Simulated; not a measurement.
# GaN (F-43m): band gap by G0W0 on HSE06

Wanted: the fundamental gap of GaN (F-43m) with a many-body correction, and what it costs.

Main program and level: unnamed code; HSE06, then G0W0 on it, plane waves, PAW.

**The experiments to reproduce.**

- Gap 3.23 eV: absorption onset (direct gap at Gamma) of unexcited film, from imaginary part of dielectric function; spectroscopic ellipsometry (steady-state reference of time-resolved measurement); 300 K; film on 3C-SiC/Si(001) (“Femtosecond pump-probe absorption edge spectroscopy of cubic GaN”, 2022, arxiv:2206.02223).

This is a report of a sequence of runs, with most program output left out.

In doubt: masses and optical values from hybrid runs of this build are listed as unsure (step 3), which bears on the screening that GW takes from such a start.

## Step 1: Set-up

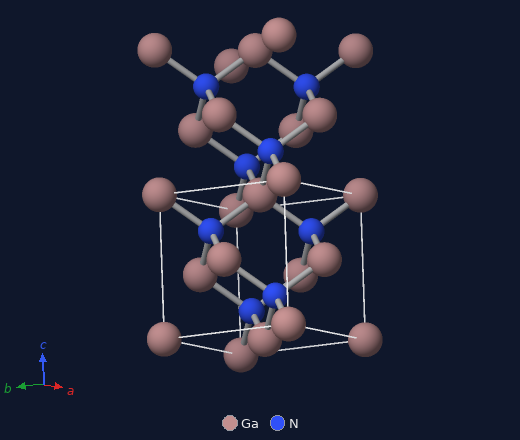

Start, viewed from a free direction; gallium pink, nitrogen blue. 1×1×2 cells are drawn. This picture shows the conventional cell, with its axes. Bonds to atoms that aren't drawn are left out. Some periodic images of atoms are drawn too.

The cell and positions are those that the Materials Project relaxed with its own functionals (PBE, PBE+U or r2SCAN), kept fixed. This is not the form that GaN usually takes at ambient conditions.

## Step 2: HSE06 levels on the mesh and at the corners of the zone

HSE06 mixes in a quarter of exact exchange at short range. Exchange couples all pairs of k points, which makes a full band path dear, so levels are read on the mesh and at chosen points.

This step: DFT, HSE06, plane waves, PAW; PAW set soft_1.

input.yaml

```yaml
crystal:
  lattice:
    - [0.0, 2.2535006075, 2.2535006075]
    - [2.2535006075, 0.0, 2.2535006075]
    - [2.2535006075, 2.2535006075, 0.0]
  atoms:
    - { symbol: Ga, position: [0.0, 0.0, 0.0] }
    - { symbol: "N", position: [0.75, 0.75, 0.75] }
kpoints:
  mp_grid: { grid: [6, 6, 6] }
  band_path:
    path:
      - [0.0, 0.0, 0.0]
      - [-0.5, -0.5, 0.0]
      - [-0.375, -0.375, 0.25]
      - [-0.375, 0.0, 0.375]
      - [0.0, 0.0, 0.5]
      - [-0.5, -0.25, 0.25]
    npoints: 1
hamiltonian:
  xc: hse06
  pseudopotentials: { kind: paw, paw: { folder: soft_1 } }
scf:
  occupations: { method: fixed }
  n_extra_bands: 4
output:
  eigenvalues: true
```

Run with:

```console
> dft run input.yaml --threads 3 --pin off --max-ram 92160MiB --backend cuda --events-out ev --progress --plain --runs-dir out --devices 1 --max-vram 13GiB
```

It took 19 s on 1 × NVIDIA H100 80GB HBM3 (shared by 6 runs) with 3 threads of AMD EPYC 7R13 (Zen 3), shared host; peak memory 1.1 GiB.

Numbers from this step:

| Quantity | Value |
| --- | --- |
| gap | 2.961 eV |
| valence top at | Γ |
| conduction bottom at | Γ |
| least direct gap | 2.961 eV |
| exact-exchange fraction | 0.25 |

The gap is direct, at Γ.

## Step 3: G0W0 on the 6×6×6 mesh

G0W0 replaces the xc potential by the self-energy, built once from these orbitals. Only a window of levels is corrected, while the sums run over the empty bands that the input names. This step takes PAW set soft_1 files.

This step: G0W0 on HSE06, plane waves, PAW; PAW set soft_1.

input.yaml, the sections that differ from step 2:

```yaml
kpoints:
  mp_grid: { grid: [6, 6, 6] }
scf:
  occupations: { method: fixed }
gw:
  n_empty_bands: 68
  ecut_chi: 120
  qp_bands: [v2, c2]
  qp_kpoints: band_edges
  screening: { model: contour_deformation }
# crystal, hamiltonian: as in step 2
# output: removed
```

Run time: 26 s. Hardware: 1 × NVIDIA H100 80GB HBM3 (shared by 6 runs) with 3 threads; peak memory 1.2 GiB; 24 s of CPU time.

Numbers from this step:

| Quantity | Value |
| --- | --- |
| bands summed | 77 |
| RPA ε∞ on this mesh (eigenvalues) | 4.725, 4.725, 4.725 |
| plane waves in the screening matrix | 65 |
| q-points in the mesh | 216 |
| G0W0 gap on the mesh | 3.407 eV |
| k of the valence top | 0, 0, 0 |
| k of the conduction bottom | 0, 0, 0 |
| starting gap on the mesh | 2.961 eV |
| Z at the valence top | 0.8002 |
| Z at the conduction bottom | 0.8311 |
| least direct G0W0 gap on the computed points | 3.407 eV |

The gap on the mesh goes from 2.96 eV to 3.41 eV, a correction of +0.45 eV. Between the two edge states, bare exchange in place of the xc potential would open the gap by 6.93 eV, and correlation takes back 6.49 eV.

Limits: finite bands, cutoff and mesh; no spin-orbit coupling. v1 is the top filled band, c1 the lowest empty one. Levels before and after the correction, in eV, zero at the valence-band top of each column:

|  | conduction bottom | valence top |
| --- | --- | --- |
| HSE06 | 2.96 | 0.00 |
| G0W0 | 3.41 | 0.00 |

```csv
,level,occupation,energy (eV)
HSE06,Γ v2-v1,2,0.000
HSE06,Γ c1,0,2.961
HSE06,Γ c2,0,11.927
G0W0,Γ v2-v1,2,0.000
G0W0,Γ c1,0,3.407
G0W0,Γ c2,0,12.321
```

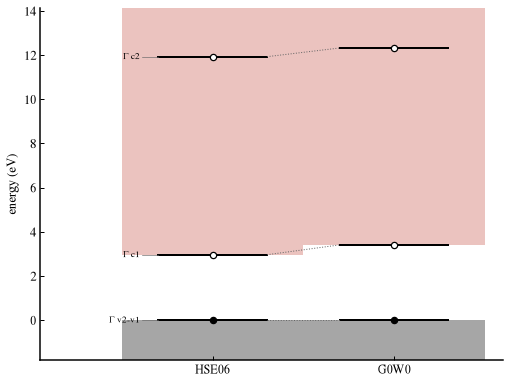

Levels before and after the correction. Shaded: valence and conduction bands. Filled marks are occupied levels, open marks empty ones.

How the two edges are built up, in eV (the quasiparticle level is the starting level plus Σx plus Σc less Vxc):

```
 run               edge  start      Σx     Σc     Vxc     Z     QP
G0W0        valence top   8.81  -23.64   2.87  -20.77  0.80   8.81
G0W0  conduction bottom  11.77  -10.86  -3.62  -14.92  0.83  12.21
```

For a hybrid start, Vxc holds its share of exact exchange.

## Step 4: Outcome

```json
{"HSE06 gap": "2.96 eV, direct", "G0W0 gap on the mesh": "3.41 eV, from k = Γ to k = Γ", "GW settings": "6×6×6 mesh, 68 empty bands, screening to 120 eV, PAW set soft_1 files", "known limits": "not at the basis limit; no spin-orbit coupling"}
```

G0W0 changes the gap by +0.45 eV, from 2.96 eV to 3.41 eV on the mesh: the valence edge shifts by −0.002 eV and the conduction edge by +0.44 eV on the run's own scale. Z is 0.80 and 0.83 at the edges, as usual for well-defined quasiparticles. Bands and cutoff are finite, so the gap is not at the basis limit. The miss can reach some tenths of an eV and take either sign; the mesh is an error of its own. Against experiment, by G0W0@HSE06: the direct gap of 3.41 eV lies +0.18 eV from the measured 3.23 eV (exciton, 300 K, on 3C-SiC/Si(001), 2022). An exciton line or allowed optical edge lies below the quasiparticle gap by the binding energy; a forbidden edge can push the onset above it. The calculation has static nuclei and no excitons; a measured gap holds zero-point and thermal motion, which mostly lowers it. The many-body steps are scalar-relativistic: spin-orbit coupling is not in them.

[Paths, hosts, dates, memory and timing lines, banners, echoed tables and standing remarks are left out of the program output.]

[Logs are printed without paths, hosts, clocks, repeated set-up lines and the standing remarks that a program may print on its own settings, such as how far it seeks lower states.]

[Runs of the session that timed out or met a known fault of the program may be left out.]

[Cells called generated may have been cut or substituted from an entry of the Crystallography Open Database or the Materials Project.]

[Hosts, paths, dates, database ids (printed as entryN), source tags and the programs' standing remarks are cut or masked in the printed files.]
